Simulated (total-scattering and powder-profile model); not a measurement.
# Distances between atoms in MgF₂: the function G(r)

Sellaite (MgF₂), tetragonal, space group P4₂/mnm (No. 136), a = 4.625 Å and c = 3.052 Å. Total scattering of X-rays by this structure would give the G(r) below, computed and cut at Q = 18 Å⁻¹.

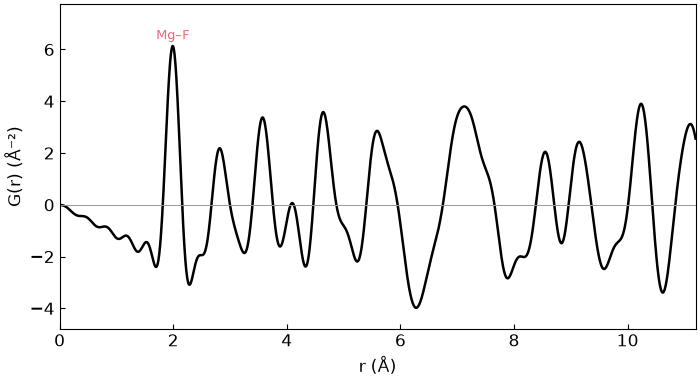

Mg–F pairs make the first peak, at 1.99 Å. In the structure Mg has six F neighbours at 1.99 Å. Next come F–F pairs at 2.58 Å. Below the first distance there are no pairs, so G(r) falls along −4πρ₀r, here with ρ₀ = 0.092 atoms/Å³; the ripples on that line and between the peaks come from the cut at Q = 18 Å⁻¹.

| pair | distance (Å) | neighbours per first atom |
| --- | --- | --- |
| Mg–F | 1.99 | 6 |
| F–F | 2.58 | 1 |
| F–F | 2.81 | 8 |
| F–F | 3.05 | 2 |
| Mg–Mg | 3.05 | 2 |
| F–F | 3.34 | 2 |
| Mg–F | 3.52 to 3.64 | 8 |
